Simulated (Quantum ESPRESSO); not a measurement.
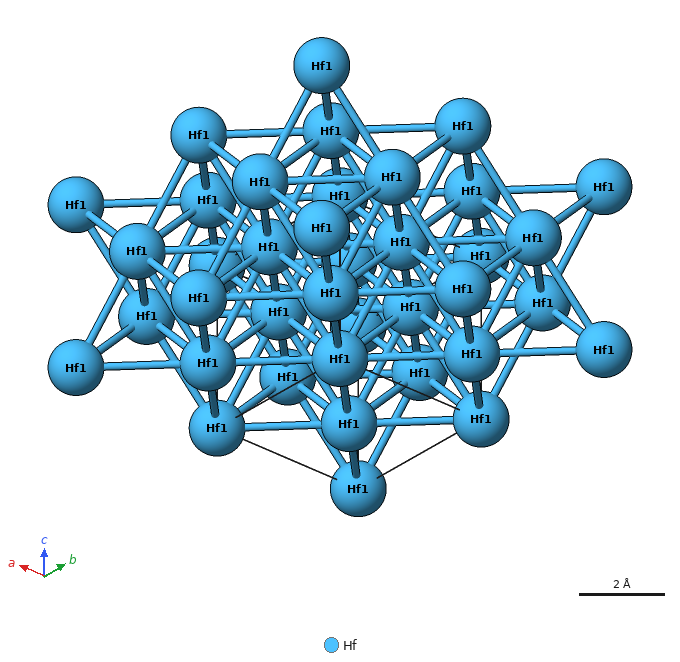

Fig. 1: The structure as given in the input (ball-and-stick view of the cell 4 times as large as that of the calculation, set on its symmetry axes, repeated 2 × 2 × 1, seen at an oblique angle; atoms are numbered from 1 in the order of the input).

**Wannier calculation, with input and output: Hf (part 1 of 3)**

Hf (1 atom in the cell), computed with Kohn-Sham DFT of a periodic cell, SOGGA, unnamed-code NC SR PBE, spin-polarised (Quantum ESPRESSO 7.5).

The structure derives from an entry of the Crystallography Open Database.

**The input**
```
&CONTROL
  calculation = 'scf'
  prefix = 'pwscf'
  outdir = './tmp'
  pseudo_dir = './pseudo'
  tprnfor = .true.
  tstress = .true.
  disk_io = 'low'
/
&SYSTEM
  ibrav = 0
  nat = 1
  ntyp = 1
  ecutwfc = 76
  nbnd = 23
  input_dft = 'XC-000I-000I-150L-130L-000I-000I'
  occupations = 'smearing'
  smearing = 'fd'
  degauss = 0.00367493
  nspin = 2
  starting_magnetization(1) = 0.0192
/
&ELECTRONS
  conv_thr = 2d-10
  electron_maxstep = 120
  mixing_beta = 0.1
  mixing_mode = 'TF'
/
ATOMIC_SPECIES
Hf   178.4900 Hf.upf
CELL_PARAMETERS angstrom
   0.0000000000    2.2200000000    2.2200000000
   2.2200000000    0.0000000000    2.2200000000
   2.2200000000    2.2200000000    0.0000000000
ATOMIC_POSITIONS crystal
Hf     0.0000000000    0.0000000000    0.0000000000
K_POINTS automatic
8 8 8 0 0 0
```

**File pw2wan_up.in**
```
&INPUTPP
  prefix = 'pwscf'
  outdir = './tmp'
  seedname = 'w_up'
  write_mmn = .true.
  write_amn = .true.
  spin_component = 'up'
/
```

**File pw2wan_dn.in**
```
&INPUTPP
  prefix = 'pwscf'
  outdir = './tmp'
  seedname = 'w_dn'
  write_mmn = .true.
  write_amn = .true.
  spin_component = 'down'
/
```

**File bands.in**
```
&CONTROL
  calculation = 'bands'
  prefix = 'pwscf'
  outdir = './tmp'
  pseudo_dir = './pseudo'
  disk_io = 'low'
/
&SYSTEM
  ibrav = 0
  nat = 1
  ntyp = 1
  ecutwfc = 76
  nbnd = 21
  input_dft = 'XC-000I-000I-150L-130L-000I-000I'
  occupations = 'smearing'
  smearing = 'fd'
  degauss = 0.00367493
  nspin = 2
  starting_magnetization(1) = 0.0192
/
&ELECTRONS
  conv_thr = 1d-08
  electron_maxstep = 120
  mixing_beta = 0.1
  mixing_mode = 'TF'
  diago_full_acc = .true.
/
ATOMIC_SPECIES
Hf   178.4900 Hf.upf
CELL_PARAMETERS angstrom
   0.0000000000    2.2200000000    2.2200000000
   2.2200000000    0.0000000000    2.2200000000
   2.2200000000    2.2200000000    0.0000000000
ATOMIC_POSITIONS crystal
Hf     0.0000000000    0.0000000000    0.0000000000
K_POINTS crystal
77
  0.00000000   0.00000000   0.00000000 1
  0.04166700   0.00000000   0.04166700 1
  0.08333300   0.00000000   0.08333300 1
  0.12500000   0.00000000   0.12500000 1
  0.16666700   0.00000000   0.16666700 1
  0.20833300   0.00000000   0.20833300 1
  0.25000000   0.00000000   0.25000000 1
  0.29166700   0.00000000   0.29166700 1
  0.33333300   0.00000000   0.33333300 1
  0.37500000   0.00000000   0.37500000 1
  0.41666700   0.00000000   0.41666700 1
  0.45833300   0.00000000   0.45833300 1
  0.50000000   0.00000000   0.50000000 1
  0.50000000   0.04166700   0.54166700 1
  0.50000000   0.08333300   0.58333300 1
  0.50000000   0.12500000   0.62500000 1
  0.50000000   0.16666700   0.66666700 1
  0.50000000   0.20833300   0.70833300 1
  0.50000000   0.25000000   0.75000000 1
  0.46875000   0.28125000   0.75000000 1
  0.43750000   0.31250000   0.75000000 1
  0.40625000   0.34375000   0.75000000 1
  0.37500000   0.37500000   0.75000000 1
  0.34615400   0.34615400   0.69230800 1
  0.31730800   0.31730800   0.63461500 1
  0.28846200   0.28846200   0.57692300 1
  0.25961500   0.25961500   0.51923100 1
  0.23076900   0.23076900   0.46153800 1
  0.20192300   0.20192300   0.40384600 1
  0.17307700   0.17307700   0.34615400 1
  0.14423100   0.14423100   0.28846200 1
  0.11538500   0.11538500   0.23076900 1
  0.08653800   0.08653800   0.17307700 1
  0.05769200   0.05769200   0.11538500 1
  0.02884600   0.02884600   0.05769200 1
  0.00000000   0.00000000   0.00000000 1
  0.05000000   0.05000000   0.05000000 1
  0.10000000   0.10000000   0.10000000 1
  0.15000000   0.15000000   0.15000000 1
  0.20000000   0.20000000   0.20000000 1
  0.25000000   0.25000000   0.25000000 1
  0.30000000   0.30000000   0.30000000 1
  0.35000000   0.35000000   0.35000000 1
  0.40000000   0.40000000   0.40000000 1
  0.45000000   0.45000000   0.45000000 1
  0.50000000   0.50000000   0.50000000 1
  0.51785700   0.46428600   0.51785700 1
  0.53571400   0.42857100   0.53571400 1
  0.55357100   0.39285700   0.55357100 1
  0.57142900   0.35714300   0.57142900 1
  0.58928600   0.32142900   0.58928600 1
  0.60714300   0.28571400   0.60714300 1
  0.62500000   0.25000000   0.62500000 1
  0.59375000   0.25000000   0.65625000 1
  0.56250000   0.25000000   0.68750000 1
  0.53125000   0.25000000   0.71875000 1
  0.50000000   0.25000000   0.75000000 1
  0.50000000   0.28125000   0.71875000 1
  0.50000000   0.31250000   0.68750000 1
  0.50000000   0.34375000   0.65625000 1
  0.50000000   0.37500000   0.62500000 1
  0.50000000   0.40625000   0.59375000 1
  0.50000000   0.43750000   0.56250000 1
  0.50000000   0.46875000   0.53125000 1
  0.50000000   0.50000000   0.50000000 1
  0.48214300   0.48214300   0.53571400 1
  0.46428600   0.46428600   0.57142900 1
  0.44642900   0.44642900   0.60714300 1
  0.42857100   0.42857100   0.64285700 1
  0.41071400   0.41071400   0.67857100 1
  0.39285700   0.39285700   0.71428600 1
  0.37500000   0.37500000   0.75000000 1
  0.62500000   0.25000000   0.62500000 1
  0.59375000   0.18750000   0.59375000 1
  0.56250000   0.12500000   0.56250000 1
  0.53125000   0.06250000   0.53125000 1
  0.50000000   0.00000000   0.50000000 1
```

Hardware: 1 thread of Arm Neoverse V1, 24 GiB of memory available, shared host.

Run as:
```bash
OMP_NUM_THREADS=1 pw.x -in pw.in > pw.out
OMP_NUM_THREADS=1 pw.x -in nscf.in > nscf.out
wannier90.x -pp w_up
OMP_NUM_THREADS=1 pw2wannier90.x -in pw2wan_up.in > pw2wan_up.out
wannier90.x w_up
wannier90.x -pp w_dn
OMP_NUM_THREADS=1 pw2wannier90.x -in pw2wan_dn.in > pw2wan_dn.out
wannier90.x w_dn
OMP_NUM_THREADS=1 pw.x -in bands.in > bands.out
```

**Log**
```
This program is part of the open-source Quantum ESPRESSO suite
     for quantum simulation of materials; please cite
         "P. Giannozzi et al., J. Phys.:Condens. Matter 21 395502 (2009);
         "P. Giannozzi et al., J. Phys.:Condens. Matter 29 465901 (2017);
         "P. Giannozzi et al., J. Chem. Phys. 152 154105 (2020);
          URL
     in publications or presentations arising from this work. More details at

     IMPORTANT: XC functional enforced from input :
     Exchange-correlation= XC-000I-000I-150L-130L-000I-000I
                           (   0   0 150 130   0   0   0)
     Any further DFT definition will be discarded
     Please, verify this is what you really want

     Message from routine setup:
     using ibrav=0 with symmetry is DISCOURAGED, use correct ibrav instead

     G-vector sticks info
     --------------------
     sticks:   dense  smooth     PW     G-vecs:    dense   smooth      PW
     Sum         745     745    223                13323    13323    2229

     Using Slab Decomposition

     bravais-lattice index     =            0
     lattice parameter (alat)  =       5.9329  a.u.
     unit-cell volume          =     147.6677 (a.u.)^3
     number of atoms/cell      =            1
     number of atomic types    =            1
     number of electrons       =        26.00
     number of Kohn-Sham states=           23
     kinetic-energy cutoff     =      76.0000  Ry
     charge density cutoff     =     304.0000  Ry
     scf convergence threshold =      2.0E-10
     mixing beta               =       0.1000
     number of iterations used =            8  TF        mixing
     Exchange-correlation= XC-000I-000I-150L-130L-000I-000I
                           (   0   0 150 130   0   0   0)

     celldm(1)=   5.932897  celldm(2)=   0.000000  celldm(3)=   0.000000
     celldm(4)=   0.000000  celldm(5)=   0.000000  celldm(6)=   0.000000

     crystal axes: (cart. coord. in units of alat)
               a(1) = (   0.000000   0.707107   0.707107 )
               a(2) = (   0.707107   0.000000   0.707107 )
               a(3) = (   0.707107   0.707107   0.000000 )

     reciprocal axes: (cart. coord. in units 2 pi/alat)
               b(1) = ( -0.707107  0.707107  0.707107 )
               b(2) = (  0.707107 -0.707107  0.707107 )
               b(3) = (  0.707107  0.707107 -0.707107 )

     PseudoPot. # 1 for Hf read from file:
     Hf.upf
     Pseudo is Norm-conserving + core correction, Zval = 26.0
    unnamed make-channels, of a published file: Generated using ONCVPSP code by D. R.
     Using radial grid of 1656 points,  8 beta functions with:
                l(1) =   0
                l(2) =   0
                l(3) =   1
                l(4) =   1
                l(5) =   2
                l(6) =   2
                l(7) =   3
                l(8) =   3

     atomic species   valence    mass     pseudopotential
     Hf               26.00   178.49000     Hf( 1.00)

     Starting magnetic structure
     atomic species   magnetization
     Hf              0.019

     48 Sym. Ops., with inversion, found

   Cartesian axes

     site n.     atom                  positions (alat units)
         1        Hf     tau(   1) = (   0.0000000   0.0000000   0.0000000  )

     number of k points=    29  Fermi-Dirac smearing, width (Ry)=  0.0037
                       cart. coord. in units 2pi/alat
        k(    1) = (   0.0000000   0.0000000   0.0000000), wk =   0.0019531
        k(    2) = (   0.0883883   0.0883883  -0.0883883), wk =   0.0156250
        k(    3) = (   0.1767767   0.1767767  -0.1767767), wk =   0.0156250
        k(    4) = (   0.2651650   0.2651650  -0.2651650), wk =   0.0156250
        k(    5) = (  -0.3535534  -0.3535534   0.3535534), wk =   0.0078125
        k(    6) = (   0.1767767   0.0000000   0.0000000), wk =   0.0117188
        k(    7) = (   0.2651650   0.0883883  -0.0883883), wk =   0.0468750
        k(    8) = (   0.3535534   0.1767767  -0.1767767), wk =   0.0468750
        k(    9) = (  -0.2651650  -0.4419417   0.4419417), wk =   0.0468750
        k(   10) = (  -0.1767767  -0.3535534   0.3535534), wk =   0.0468750
        k(   11) = (  -0.0883883  -0.2651650   0.2651650), wk =   0.0468750
        k(   12) = (   0.0000000  -0.1767767   0.1767767), wk =   0.0234375
        k(   13) = (   0.3535534   0.0000000   0.0000000), wk =   0.0117188
        k(   14) = (   0.4419417   0.0883883  -0.0883883), wk =   0.0468750
        k(   15) = (  -0.1767767  -0.5303301   0.5303301), wk =   0.0468750
        k(   16) = (  -0.0883883  -0.4419417   0.4419417), wk =   0.0468750
        k(   17) = (   0.0000000  -0.3535534   0.3535534), wk =   0.0234375
        k(   18) = (   0.5303301  -0.0000000   0.0000000), wk =   0.0117188
        k(   19) = (  -0.0883883  -0.6187184   0.6187184), wk =   0.0468750
        k(   20) = (   0.0000000  -0.5303301   0.5303301), wk =   0.0234375
        k(   21) = (  -0.7071068   0.0000000   0.0000000), wk =   0.0058594
        k(   22) = (   0.3535534   0.1767767   0.0000000), wk =   0.0468750
        k(   23) = (  -0.2651650  -0.4419417   0.6187184), wk =   0.0937500
        k(   24) = (  -0.1767767  -0.3535534   0.5303301), wk =   0.0468750
        k(   25) = (  -0.1767767  -0.5303301   0.7071068), wk =   0.0468750
        k(   26) = (  -0.0883883  -0.4419417   0.6187184), wk =   0.0937500
        k(   27) = (   0.0000000  -0.3535534   0.5303301), wk =   0.0468750
        k(   28) = (  -0.7071068   0.1767767  -0.0000000), wk =   0.0234375
        k(   29) = (  -0.7071068   0.3535534   0.0000000), wk =   0.0117188

     Dense  grid:    13323 G-vectors     FFT dimensions: (  36,  36,  36)

     WARNING: libxc functional with ID  130 depends
      on external parameters: check the user_guide of
      QE if you need to modify them or to check their
      default values.

     Check: negative core charge=   -0.042826
     Generating pointlists ...
     new r_m :   0.4125 (alat units)  2.4473 (a.u.) for type    1

     Initial potential from superposition of free atoms

     starting charge      25.9981, renormalised to      26.0000
     Starting wfcs are   17 randomized atomic wfcs +    6 random wfcs

     Self-consistent Calculation

     iteration #  1     ecut=    76.00 Ry     beta= 0.10
     Davidson diagonalization with overlap
     ethr =  1.00E-02,  avg # of iterations =  4.5

     Threshold (ethr) on eigenvalues was too large:
     Diagonalizing with lowered threshold

     Davidson diagonalization with overlap
     ethr =  1.13E-04,  avg # of iterations =  2.7

     total energy              =    -531.23508221 Ry
     estimated scf accuracy    <       0.03004479 Ry

     total magnetization       =     0.10 Bohr mag/cell
     absolute magnetization    =     0.10 Bohr mag/cell

     iteration #  2     ecut=    76.00 Ry     beta= 0.10
     Davidson diagonalization with overlap
     ethr =  1.16E-04,  avg # of iterations =  1.0

     total energy              =    -531.22394812 Ry
     estimated scf accuracy    <       0.02568077 Ry

     total magnetization       =     0.10 Bohr mag/cell
     absolute magnetization    =     0.10 Bohr mag/cell

     iteration #  3     ecut=    76.00 Ry     beta= 0.10
     Davidson diagonalization with overlap
     ethr =  9.88E-05,  avg # of iterations =  2.1

     total energy              =    -531.22924217 Ry
     estimated scf accuracy    <       0.00137068 Ry

     total magnetization       =     0.02 Bohr mag/cell
     absolute magnetization    =     0.03 Bohr mag/cell

     iteration #  4     ecut=    76.00 Ry     beta= 0.10
     Davidson diagonalization with overlap
     ethr =  5.27E-06,  avg # of iterations =  2.5

     total energy              =    -531.22870250 Ry
     estimated scf accuracy    <       0.00194694 Ry

     total magnetization       =     0.02 Bohr mag/cell
     absolute magnetization    =     0.03 Bohr mag/cell

     iteration #  5     ecut=    76.00 Ry     beta= 0.10
     Davidson diagonalization with overlap
     ethr =  5.27E-06,  avg # of iterations =  1.6

     total energy              =    -531.22887504 Ry
     estimated scf accuracy    <       0.00008285 Ry

     total magnetization       =     0.01 Bohr mag/cell
     absolute magnetization    =     0.01 Bohr mag/cell

     iteration #  6     ecut=    76.00 Ry     beta= 0.10
     Davidson diagonalization with overlap
     ethr =  3.19E-07,  avg # of iterations =  1.6

     total energy              =    -531.22888364 Ry
     estimated scf accuracy    <       0.00001665 Ry

     total magnetization       =     0.01 Bohr mag/cell
     absolute magnetization    =     0.01 Bohr mag/cell

     iteration #  7     ecut=    76.00 Ry     beta= 0.10
     Davidson diagonalization with overlap
     ethr =  6.40E-08,  avg # of iterations =  1.7

     total energy              =    -531.22888372 Ry
     estimated scf accuracy    <       0.00000356 Ry

     total magnetization       =     0.00 Bohr mag/cell
     absolute magnetization    =     0.00 Bohr mag/cell

     iteration #  8     ecut=    76.00 Ry     beta= 0.10
     Davidson diagonalization with overlap
     ethr =  1.37E-08,  avg # of iterations =  2.0

     total energy              =    -531.22888453 Ry
     estimated scf accuracy    <       0.00000018 Ry
```

The Quantum ESPRESSO run behind this needed 6.6 min of wall time on one thread of Arm Neoverse V1. The machine was shared, so the time is rough.
